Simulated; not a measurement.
# Al2Cl: one candidate of a structure search

Aim: relax a trial structure of Al2Cl and see where it ends.

Program: an electronic-structure code. Level of theory: DFT PBE, scalar-relativistic, plane waves, PAW. These are calculated values, not measurements.

## (1) Starting point

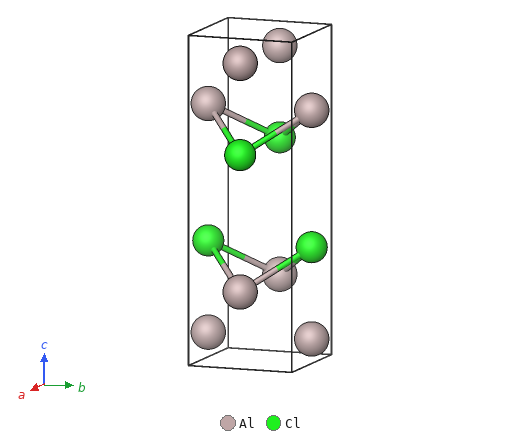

Start, viewed slightly off an axis; aluminium light grey, chlorine green. Atoms on the faces are drawn again on the opposite ones.

As a file:

```
CELL_PARAMETERS angstrom
3.34934 0.00000 0.00000
0.00000 3.34934 0.00000
0.00000 0.00000 10.13671
ATOMIC_POSITIONS crystal
Al 0.50000 0.00000 0.76683
Al 0.00000 0.50000 0.23317
Al 0.00000 0.50000 0.92566
Al 0.50000 0.00000 0.07434
Cl 0.00000 0.50000 0.64781
Cl 0.50000 0.00000 0.35219
```

A structure generator made this guess: species swapped into a database cell of Ta2Se (P4/nmm, No. 129), with Al on the Ta sites and Cl on the Se sites. The dimensions are guesses.

## (2) Probe: one point on a coarse mesh

Input file input.yaml:

```yaml
crystal:
  lattice:
    - [3.34933901, 0.0, 0.0]
    - [0.0, 3.34933901, 0.0]
    - [0.0, 0.0, 10.13671324]
  atoms:
    - { symbol: Al, position: [0.5, 0.0, 0.76683426] }
    - { symbol: Al, position: [0.0, 0.5, 0.23316574] }
    - { symbol: Al, position: [0.0, 0.5, 0.92565906] }
    - { symbol: Al, position: [0.5, 0.0, 0.07434094] }
    - { symbol: Cl, position: [0.0, 0.5, 0.64780569] }
    - { symbol: Cl, position: [0.5, 0.0, 0.35219431] }
basis:
  ecutwfc: 420
kpoints:
  mp_grid: { grid: [6, 6, 2] }
hamiltonian:
  xc: pbe
scf:
  occupations: { method: gaussian, width: 0.1 }
  lower_state_search: "off"
output:
  forces: true
  stress: true
  eigenvalues: true
```

On the command line:

```console
$ dft run input.yaml --threads 1 --pin off --max-ram 2048MiB --backend cpu --events-out ev --progress --plain --runs-dir out
```

What it wrote (excerpt; [...] marks lines left out):

```text
Warning: RAYON_NUM_THREADS=1 ignored (pool sized by the plan → 1); use --threads N
[...]
Pseudopotentials: kind: paw
Pseudopotential: Al, paw, valence charge 3, recommended cutoff 420 eV (normal), Al.paw
Pseudopotential: Cl, paw, valence charge 7, recommended cutoff 420 eV (normal), Cl.paw
Functional definition: PBE
[...]
Crystal: 6 atoms, lattice volume = 113.714 Å³
Basis set: ecut = 420 eV, 2209 PW (Γ), exchange–correlation on 48×48×144 points (8 copies of the dense FFT grid, shifted against one another)
Bands: 19, of which v1, the nominal top of the filled ones, is band 13 counted from 1 (12 counted from 0)
Symmetry: 16 space group operations
Space group: P4/nmm (ITA 129), of the structure as read, at distance tolerance 4.8e-5 Å
[...]
  atom   1  Al     0.00000000     0.00000000     1.14187451
  atom   2  Al     0.00000000     0.00000000    -1.14187451
  atom   3  Al     0.00000000     0.00000000     0.33717648
  atom   4  Al     0.00000000     0.00000000    -0.33717648
  atom   5  Cl     0.00000000     0.00000000    -1.39169208
  atom   6  Cl     0.00000000     0.00000000     1.39169208
[...]
--- Stress (GPa, compression-positive) ---
        2.967276       0.000000       0.000000
        0.000000       2.967276       0.000000
        0.000000       0.000000       7.066046
  P = ⅓ Tr σ = 4.3335 GPa (43.335 kbar)
--- Band table (eV; the first three rows and the last of 20) ---
  k-point 0: bands = ["-10.7873", "-10.6144", "-2.9485", "-1.1384", "0.4566", "2.3076", "2.3076", "2.4579", "2.4579", "3.4899", "5.0325", "6.7981", "8.4998", "9.0105", "9.0105", "9.8211", "10.6329", "11.0506", "11.0506"]
[...]
```

Wall time 2.9 s (1 thread of Arm Neoverse V1, shared host); peak memory 0.33 GiB.

Read-out: pressure 4.3 GPa, largest force 1.39 eV/Å, gap on this mesh none (metal). A cheap, loose relaxation comes first.

## (3) A loose first relaxation

input.yaml, as its differences from that of step 2:

```diff
@@ -25 +25,6 @@
   eigenvalues: true
+relax:
+  adjacent_minimum: "off"
+  f_tol: 0.04
+  max_steps: 70
+  cell: { stress_tol: 0.4 }
```

On the command line:

```console
$ dft run input.yaml --threads 1 --pin off --max-ram 2048MiB --backend cpu --events-out ev --progress --plain --runs-dir out
```

What it wrote:

```text
Warning: RAYON_NUM_THREADS=1 ignored (pool sized by the plan → 1); use --threads N
Engine: dft, aarch64-unknown-linux-gnu
[... 4 set-up lines as earlier in the session ...]
  parameter kappa = 0.804
  parameter beta = 0.06672455060314922
  exchange = pbe_x(kappa = kappa, mu = beta*pi^2/3)
  correlation = pbe_c(beta = beta)
Crystal: 6 atoms, lattice volume = 113.714 Å³
Basis set: ecut = 420 eV, 2209 PW (Γ), exchange–correlation on 48×48×144 points (8 copies of the dense FFT grid, shifted against one another)
Bands: 19, of which v1, the nominal top of the filled ones, is band 13 counted from 1 (12 counted from 0)
[... 2 set-up lines as earlier in the session ...]
k-points: 20 of 72
Non-local potential: Al, projectors of the file, l = 0: 2, l = 1: 2, l = 2: 1
Non-local potential: Cl, projectors of the file, l = 0: 2, l = 1: 2, l = 2: 2
PAW form: soft (Blöchl's): semilocal exchange-correlation on the pseudo side does not see the compensation charge
PAW one-centre angular grid: Al, 110 points (default); XC on 64 Gauss nodes
PAW one-centre angular grid: Cl, 110 points (default); XC on 64 Gauss nodes
Initial density: superposition of atomic densities (neutral atoms: chi_scale 0, normalization atom), corrected by the library's trained network
Initial wavefunctions: pseudopotential atomic-orbital guess
Functional: x = pbe(κ = 0.804, μ = 0.2195149727645171), c = pbe(β = 0.06672455060314922)
SCF iter   1: F=—  HF=-4309.535540 eV  |F-HF|=—  |Δ(HF+E_count)|=         —  Δρ=5.50e-3  dr2=3.52e-1  ethr=1.77e-3  ⟨swp⟩=6.5  Hψ=2222  notcnv=0  defer=1
preconditioner: auto → Kerker (q_TF=auto, 2.133 Å⁻¹)  [metal: Δε(μ)=0.172 eV  Ē_g=9.138 eV  σ=0.100 eV  W_gap=0.50  n_scr=18 (ndim 8)  ℏωp=17.8 eV  f_vac=0.000  D(μ)=2.15/eV (n_scr^D=4)]
SCF iter   2: F=—  HF=-4309.507081 eV  |F-HF|=—  |Δ(HF+E_count)|=   2.85e-2  Δρ=3.23e-3  dr2=1.47e-1  ethr=1.35e-3  ⟨swp⟩=1.0  Hψ=540  notcnv=0  defer=2
SCF iter   3: F=—  HF=-4309.486759 eV  |F-HF|=—  |Δ(HF+E_count)|=   2.03e-2  Δρ=8.12e-4  dr2=1.22e-2  ethr=5.67e-4  ⟨swp⟩=2.0  Hψ=418  notcnv=0  defer=2
SCF iter   4: F=—  HF=-4309.485194 eV  |F-HF|=—  |Δ(HF+E_count)|=   1.57e-3  Δρ=4.29e-4  dr2=9.78e-4  ethr=4.68e-5  ⟨swp⟩=1.6  Hψ=457  notcnv=0  defer=12
SCF iter   5: F=—  HF=-4309.485105 eV  |F-HF|=—  |Δ(HF+E_count)|=   8.90e-5  Δρ=1.28e-4  dr2=8.45e-5  ethr=3.76e-6  ⟨swp⟩=2.6  Hψ=581  notcnv=0  defer=14
SCF iter   6: F=—  HF=-4309.485208 eV  |F-HF|=—  |Δ(HF+E_count)|=   1.03e-4  Δρ=4.16e-5  dr2=5.92e-6  ethr=3.25e-7  ⟨swp⟩=2.4  Hψ=592  notcnv=0  defer=28
SCF iter   7: F=—  HF=-4309.485210 eV  |F-HF|=—  |Δ(HF+E_count)|=   1.57e-6  Δρ=8.88e-6  dr2=1.27e-7  ethr=2.28e-8  ⟨swp⟩=2.3  Hψ=565  notcnv=0  defer=28
SCF iter   8: F=-4309.485210 eV  HF=-4309.485210 eV  |F-HF|=1.34e-9  |Δ(HF+E_count)|=   6.78e-8  Δρ=2.00e-6  dr2=8.63e-9  ethr=3.85e-10  ⟨swp⟩=8.5  Hψ=1848  notcnv=0
SCF 1 converged in 8 iterations: F = -4309.485210 eV  dr2 = 8.63e-9
relax step   1: F+E_penalty+E_count = -4309.48520990 eV  Δ(F+E_penalty+E_count) = +0.000e0 eV  max|allowed force component| = 1.392e0 eV/Å  Δτ_max = 0.0000 Å  P = +4.334 GPa  Ω = 113.714 Å³  (8 SCF iters, dr2 threshold 1.00e-7 eV, accepted)
Crystal: 6 atoms, lattice volume = 115.966 Å³
Basis set: ecut = 420 eV, 2299 PW (Γ), exchange–correlation on 48×48×144 points (8 copies of the dense FFT grid, shifted against one another)
Initial density: handed on by an earlier stage of this run
Initial wavefunctions: those handed on with the density
iter 1 solved again at ethr=7.47e-4 eV; its pass at ethr=3.10e-3 eV (dr2=1.94e-1 eV) is discarded
SCF iter   1: F=—  HF=-4310.122555 eV  |F-HF|=—  |Δ(HF+E_count)|=         —  Δρ=9.97e-3  dr2=1.99e-1  ethr=7.47e-4  ⟨swp⟩=1.1  Hψ=2864  notcnv=0
preconditioner: auto → Resta (q_TF=auto, 2.126 Å⁻¹)  ε∞=5.1  [insulator: Δε(μ)=0.241 eV  Ē_g=8.715 eV  σ=0.100 eV  W_gap=0.50  n_scr=18 (ndim 8)  ℏωp=17.6 eV  f_vac=0.000  D(μ)=0.64/eV (n_scr^D=2)  ε∞_Penn≈5.1]
SCF iter   2: F=—  HF=-4310.073640 eV  |F-HF|=—  |Δ(HF+E_count)|=   4.89e-2  Δρ=5.26e-3  dr2=5.79e-2  ethr=7.47e-4  ⟨swp⟩=2.5  Hψ=558  notcnv=0
SCF iter   3: F=—  HF=-4310.055512 eV  |F-HF|=—  |Δ(HF+E_count)|=   1.81e-2  Δρ=9.04e-4  dr2=1.32e-3  ethr=2.23e-4  ⟨swp⟩=2.8  Hψ=685  notcnv=0
SCF iter   4: F=—  HF=-4310.055097 eV  |F-HF|=—  |Δ(HF+E_count)|=   4.15e-4  Δρ=1.30e-4  dr2=3.28e-5  ethr=5.08e-6  ⟨swp⟩=2.2  Hψ=628  notcnv=0
SCF iter   5: F=—  HF=-4310.055175 eV  |F-HF|=—  |Δ(HF+E_count)|=   7.84e-5  Δρ=3.55e-5  dr2=1.76e-6  ethr=1.26e-7  ⟨swp⟩=2.7  Hψ=572  notcnv=0
SCF iter   6: F=-4310.055176 eV  HF=-4310.055176 eV  |F-HF|=1.17e-8  |Δ(HF+E_count)|=   1.98e-7  Δρ=5.41e-6  dr2=4.74e-8  ethr=2.31e-9  ⟨swp⟩=6.0  Hψ=1804  notcnv=0
SCF 2 converged in 6 iterations: F = -4310.055176 eV  dr2 = 4.74e-8
relax step   2: F+E_penalty+E_count = -4310.05517557 eV  Δ(F+E_penalty+E_count) = -5.700e-1 eV  max|allowed force component| = 1.789e-1 eV/Å  Δτ_max = 0.1560 Å  P = +0.536 GPa  Ω = 115.966 Å³  energy of the carried Pulay correction = -4.288e-4 eV  (6 SCF iters, dr2 threshold 6.00e-7 eV, accepted)
Crystal: 6 atoms, lattice volume = 115.378 Å³
Basis set: ecut = 420 eV, 2253 PW (Γ), exchange–correlation on 48×48×144 points (8 copies of the dense FFT grid, shifted against one another)
iter 1 solved again at ethr=3.19e-4 eV; its pass at ethr=3.10e-3 eV (dr2=8.29e-2 eV) is discarded
SCF iter   1: F=—  HF=-4310.216423 eV  |F-HF|=—  |Δ(HF+E_count)|=         —  Δρ=4.46e-3  dr2=8.29e-2  ethr=3.19e-4  ⟨swp⟩=1.1  Hψ=2787  notcnv=0
preconditioner: auto → Kerker (q_TF=auto, 2.128 Å⁻¹)  [metal: Δε(μ)=0.083 eV  Ē_g=8.604 eV  σ=0.100 eV  W_gap=0.43  n_scr=18 (ndim 8)  ℏωp=17.6 eV  f_vac=0.000  D(μ)=1.64/eV (n_scr^D=4)]
SCF iter   2: F=—  HF=-4310.206027 eV  |F-HF|=—  |Δ(HF+E_count)|=   1.04e-2  Δρ=2.69e-3  dr2=3.04e-2  ethr=3.19e-4  ⟨swp⟩=1.0  Hψ=380  notcnv=0
SCF iter   3: F=—  HF=-4310.200182 eV  |F-HF|=—  |Δ(HF+E_count)|=   5.85e-3  Δρ=4.28e-4  dr2=4.04e-4  ethr=1.17e-4  ⟨swp⟩=2.4  Hψ=555  notcnv=0
SCF iter   4: F=—  HF=-4310.200098 eV  |F-HF|=—  |Δ(HF+E_count)|=   8.35e-5  Δρ=1.24e-4  dr2=3.10e-5  ethr=1.55e-6  ⟨swp⟩=2.4  Hψ=573  notcnv=0
SCF iter   5: F=—  HF=-4310.200106 eV  |F-HF|=—  |Δ(HF+E_count)|=   7.56e-6  Δρ=5.28e-5  dr2=5.51e-6  ethr=1.19e-7  ⟨swp⟩=2.1  Hψ=610  notcnv=0
SCF iter   6: F=—  HF=-4310.200106 eV  |F-HF|=—  |Δ(HF+E_count)|=   1.51e-7  Δρ=1.52e-5  dr2=7.48e-7  ethr=2.12e-8  ⟨swp⟩=2.9  Hψ=692  notcnv=0
SCF iter   7: F=-4310.200106 eV  HF=-4310.200106 eV  |F-HF|=2.02e-7  |Δ(HF+E_count)|=   1.85e-7  Δρ=4.23e-6  dr2=2.36e-7  ethr=2.31e-9  ⟨swp⟩=5.9  Hψ=1706  notcnv=0
SCF 3 converged in 7 iterations: F = -4310.200106 eV  dr2 = 2.36e-7
relax step   3: F+E_penalty+E_count = -4310.20010604 eV  Δ(F+E_penalty+E_count) = -1.449e-1 eV  max|allowed force component| = 5.281e-1 eV/Å  Δτ_max = 0.0403 Å  P = -0.886 GPa  Ω = 115.378 Å³  energy of the carried Pulay correction = -3.177e-4 eV  (7 SCF iters, dr2 threshold 6.00e-7 eV, accepted)
[... from here on, the SCF cycles and remarks between the steps are left out ...]
relax step   4: F+E_penalty+E_count = -4310.44891038 eV  Δ(F+E_penalty+E_count) = -2.488e-1 eV  max|allowed force component| = 3.501e-1 eV/Å  Δτ_max = 0.0971 Å  P = -0.231 GPa  Ω = 114.151 Å³  energy of the carried Pulay correction = -8.391e-5 eV  (7 SCF iters, dr2 threshold 6.00e-7 eV, accepted)
relax step   5: F+E_penalty+E_count = -4310.63246156 eV  Δ(F+E_penalty+E_count) = -1.836e-1 eV  max|allowed force component| = 8.046e-2 eV/Å  Δτ_max = 0.0935 Å  P = +0.396 GPa  Ω = 112.278 Å³  energy of the carried Pulay correction = +2.780e-4 eV  (6 SCF iters, dr2 threshold 6.00e-7 eV, accepted)
relax step   6: F+E_penalty+E_count = -4310.63645847 eV  Δ(F+E_penalty+E_count) = -3.997e-3 eV  max|allowed force component| = 8.174e-2 eV/Å  Δτ_max = 0.1018 Å  P = +0.318 GPa  Ω = 115.342 Å³  energy of the carried Pulay correction = -3.109e-4 eV  (7 SCF iters, dr2 threshold 6.00e-7 eV, accepted)
relax step   7: F+E_penalty+E_count = -4310.64152620 eV  Δ(F+E_penalty+E_count) = -5.068e-3 eV  max|allowed force component| = 3.762e-2 eV/Å  Δτ_max = 0.0120 Å  P = +0.224 GPa  Ω = 115.064 Å³  energy of the carried Pulay correction = -2.581e-4 eV  (6 SCF iters, dr2 threshold 6.00e-7 eV, accepted)
relax step   8: F+E_penalty+E_count = -4310.66503448 eV  Δ(F+E_penalty+E_count) = -2.351e-2 eV  max|allowed force component| = 3.402e-2 eV/Å  Δτ_max = 0.0000 Å  P = +0.383 GPa  Ω = 115.064 Å³  stress off target by 7.84e-1 GPa  SCF on the basis re-selected at this cell (its energy is not comparable with the rows above)  (6 SCF iters)
relax step   9: F+E_penalty+E_count = -4310.66883659 eV  Δ(F+E_penalty+E_count) = -3.802e-3 eV  max|allowed force component| = 1.636e-2 eV/Å  Δτ_max = 0.0383 Å  P = +0.307 GPa  Ω = 116.349 Å³  energy of the carried Pulay correction = -2.756e-4 eV  (6 SCF iters, dr2 threshold 6.00e-7 eV, accepted)
relax step  10: F+E_penalty+E_count = -4310.67092182 eV  Δ(F+E_penalty+E_count) = -2.085e-3 eV  max|allowed force component| = 1.563e-2 eV/Å  Δτ_max = 0.0484 Å  P = +0.148 GPa  Ω = 118.211 Å³  energy of the carried Pulay correction = -7.141e-4 eV  (6 SCF iters, dr2 threshold 4.57e-7 eV, accepted)
relax step  11: F+E_penalty+E_count = -4310.67126905 eV  Δ(F+E_penalty+E_count) = -3.472e-4 eV  max|allowed force component| = 1.025e-2 eV/Å  Δτ_max = 0.0291 Å  P = +0.049 GPa  Ω = 119.387 Å³  energy of the carried Pulay correction = -1.024e-3 eV  (7 SCF iters, accepted)
iter 1 solved again at ethr=2.04e-7 eV; its pass at ethr=3.10e-3 eV (dr2=5.31e-5 eV) is discarded
SCF iter   1: F=—  HF=-4310.672650 eV  |F-HF|=—  |Δ(HF+E_count)|=         —  Δρ=3.66e-5  dr2=2.13e-7  ethr=2.04e-7  ⟨swp⟩=3.5  Hψ=3515  notcnv=0
preconditioner: auto → LDOS  [insulator: Δε(μ)=0.396 eV  Ē_g=9.163 eV  σ=0.100 eV  W_gap=0.73  n_scr=20 (ndim 8)  ℏωp=17.3 eV  f_vac=0.053  D(μ)=0.78/eV (n_scr^D=4)  ε∞_Penn≈4.6  β→1.0]
SCF iter   2: F=—  HF=-4310.672596 eV  |F-HF|=—  |Δ(HF+E_count)|=   5.41e-5  Δρ=4.24e-6  dr2=2.26e-7  ethr=8.18e-10  ⟨swp⟩=2.1  Hψ=654  notcnv=0
SCF iter   3: F=—  HF=-4310.672596 eV  |F-HF|=—  |Δ(HF+E_count)|=   1.47e-8  Δρ=3.61e-6  dr2=1.06e-7  ethr=8.18e-10  ⟨swp⟩=2.1  Hψ=518  notcnv=0
SCF iter   4: F=—  HF=-4310.672596 eV  |F-HF|=—  |Δ(HF+E_count)|=   8.12e-9  Δρ=9.80e-7  dr2=1.30e-8  ethr=4.10e-10  ⟨swp⟩=2.1  Hψ=564  notcnv=0
SCF iter   5: F=-4310.672596 eV  HF=-4310.672596 eV  |F-HF|=8.32e-10  |Δ(HF+E_count)|=   1.03e-9  Δρ=2.89e-7  dr2=9.01e-10  ethr=1.48e-11  ⟨swp⟩=4.3  Hψ=1592  notcnv=0
SCF 12 converged in 5 iterations: F = -4310.672596 eV  dr2 = 9.01e-10
relax step  12: F+E_penalty+E_count = -4310.67259611 eV  Δ(F+E_penalty+E_count) = -1.327e-3 eV  max|allowed force component| = 1.021e-2 eV/Å  Δτ_max = 0.0000 Å  P = +0.052 GPa  Ω = 119.387 Å³  stress off target by 9.75e-2 GPa  SCF on the basis re-selected at this cell (its energy is not comparable with the rows above)  (5 SCF iters)
basis re-selected at this cell: Δ(F+E_penalty+E_count) = -1.327e-3 eV, ΔP = +0.003 GPa vs the last step (what re-selecting the basis moved, of the pressure what is left beyond the Pulay correction that the steps carried, after the strain that the cell walked since its last selection, with what the two solves' SCF thresholds leave and, on support functions, any second-order correction that the steps lacked; it is no measure of the basis error at this ecutwfc). This SCF's stress stands 9.75e-2 GPa from its target on what of the cell is left free (relax.cell.stress_tol is 4.00e-1 GPa) and its largest allowed force component is 1.02e-2 eV/Å (relax.f_tol is 4.00e-2 eV/Å): within both
SCF converged after 5 iterations
Free energy (F): -4310.672596 eV
Harris-Foulkes:  -4310.672596 eV  (|F-HF|=8.32e-10)
Internal energy: -4310.668688 eV  (E = F + TS)
E sigma→0 (E₀):  -4310.670642 eV
Entropy (-TS):   -0.003908 eV (-0.651 meV/atom)
Fermi energy:    6.496576 eV
--- Per-component energies (eV) ---
  E_band       = -3.961391
  E_kinetic    = 410.682923
  E_local      = -620.682557  (includes V_loc(G=0)·N_el)
  E_nonlocal   = 98.241662
  E_hartree    = 236.629890
  E_xc         = -371.836699
  E_vxc        = -358.217983  (∫ρ·V_xc dr)
  E_paw        = -3186.723758  (= ΣΔE_a)
  E_vpaw       = -7.245892  (= ΣTr[D̂ρ^β])
  E_aug_tail   = 0.000173  (compensation charges beyond the density's cutoff)
  E_ewald      = -876.980321
  E_smearing   = -0.003908  (= −TS)
  E_closure    = -0.000000  (closes the sum)
  Σ components = -4310.672596   (vs F -4310.672596, Δ=0.00e0)
--- Forces (eV/Å), atoms counted from 1 ---
  atom   1  Al     0.00000000     0.00000000    -0.01020671
  atom   2  Al     0.00000000     0.00000000     0.01020671
  atom   3  Al     0.00000000     0.00000000     0.00839111
  atom   4  Al     0.00000000     0.00000000    -0.00839111
  atom   5  Cl    -0.00000000     0.00000000     0.00234856
  atom   6  Cl    -0.00000000     0.00000000    -0.00234856
  max |Σ_I F_I| component: 1.30e-18 eV/Å
--- Stress (GPa, compression-positive) ---
        0.029541       0.000000       0.000000
        0.000000       0.029541       0.000000
        0.000000       0.000000       0.097473
  P = ⅓ Tr σ = 0.0522 GPa (0.522 kbar)
--- Band table (eV; the first three rows and the last of 20) ---
  k-point 0: bands = ["-11.0919", "-11.0581", "-3.9250", "-2.6993", "-0.9638", "1.0759", "2.7908", "3.2056", "3.2056", "3.2273", "3.2273", "6.5398", "7.8290", "9.6598", "10.5093", "10.5093", "10.5748", "11.0739", "11.6447"]
  k-point 1: bands = ["-11.0916", "-11.0584", "-3.9137", "-2.7485", "-0.8166", "0.7965", "3.0956", "3.2057", "3.2057", "3.2272", "3.2272", "6.1441", "8.1130", "9.6949", "10.5124", "10.5124", "10.5815", "11.0575", "11.6334"]
  k-point 2: bands = ["-10.8890", "-10.8579", "-3.5081", "-2.3415", "-0.6686", "1.2599", "1.7061", "1.7988", "3.1450", "3.3470", "3.3665", "6.6972", "6.9961", "8.0020", "8.7209", "10.2821", "10.4795", "10.8780", "11.9776"]
  k-point 19: bands = ["-9.3545", "-9.3545", "-0.1274", "-0.1274", "-0.0940", "-0.0940", "1.9608", "1.9608", "3.5575", "3.5575", "4.1611", "4.1611", "4.9842", "4.9842", "5.4650", "5.4650", "7.3165", "7.3165", "7.4764"]
--- Relaxed structure (10 steps of the walk, 10 accepted, 2 SCFs on fresh bases) ---
  F+E_penalty+E_count = -4310.67259611 eV   max|allowed force component| = 1.021e-2 eV/Å   (the final SCF, on the basis selected at the relaxed cell)
  cell:  # Å, volume = 119.3874 Å³
    - [3.0570165543076646, -1.5228562440649555e-33, 0.0]
    - [-1.5478211005250366e-33, 3.0570165543076646, 0.0]
    - [0.0, 0.0, 12.775062521011982]
  atoms:
    - { symbol: Al, position: [0.5, 2.620524366131482e-36, 0.7746848228097104] }
    - { symbol: Al, position: [3.7436062373307436e-36, 0.5, 0.22531517719028962] }
    - { symbol: Al, position: [-4.342583235303619e-35, 0.5, 0.9220408578570289] }
    - { symbol: Al, position: [0.5, 1.3514418516763892e-35, 0.0779591421429711] }
    - { symbol: Cl, position: [2.732832553251421e-35, 0.5, 0.650455373815247] }
    - { symbol: Cl, position: [0.5, -1.2204156333698086e-35, 0.34954462618475307] }
```

Wall time 40 s (1 thread of Arm Neoverse V1, shared host); peak memory 0.36 GiB.

Step by step:

```csv
step,E - E(step 1) (eV/cell),largest force component (eV/Å),pressure (GPa),volume (Å³)
1,0.0000,1.3917,4.33,113.71
2,-0.5700,0.1789,0.54,115.97
3,-0.7149,0.5281,-0.89,115.38
4,-0.9637,0.3501,-0.23,114.15
5,-1.1473,0.0805,0.40,112.28
6,-1.1512,0.0817,0.32,115.34
7,-1.1563,0.0376,0.22,115.06
8,-1.1798,0.0340,0.38,115.06
9,-1.1836,0.0164,0.31,116.35
10,-1.1857,0.0156,0.15,118.21
11,-1.1861,0.0103,0.05,119.39
12,-1.1874,0.0102,0.05,119.39
```

Step 1 is the start. Steps 8, 12 each repeat the geometry before them on a plane-wave basis chosen anew, so the energy can jump there without any move.

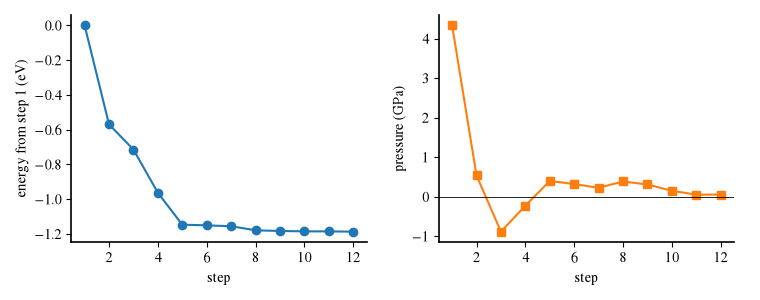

Energy and pressure along the relaxation.

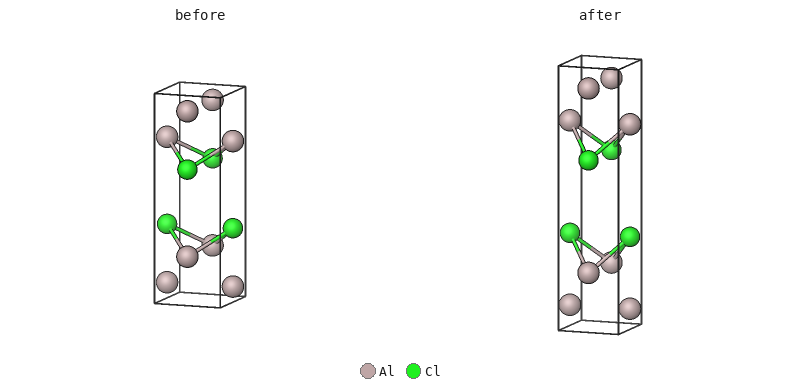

The structure before (left) and after (right) the relaxation, drawn at the same scale.

|  | before | after | change |
| --- | --- | --- | --- |
| a (Å) | 3.349 | 3.057 | -8.7 % |
| b (Å) | 3.349 | 3.057 | -8.7 % |
| c (Å) | 10.137 | 12.775 | +26.0 % |
| volume (Å³/atom) | 18.95 | 19.90 | +5.0 % |
| shortest distance (Å) | 2.658 | 2.682 | +0.9 % |
| space group (0.01 Å) | P4/nmm | P4/nmm | same |

The run keeps the 16 symmetry operations of the start, so it could not have lowered the symmetry.

[end of part 1 of 3]
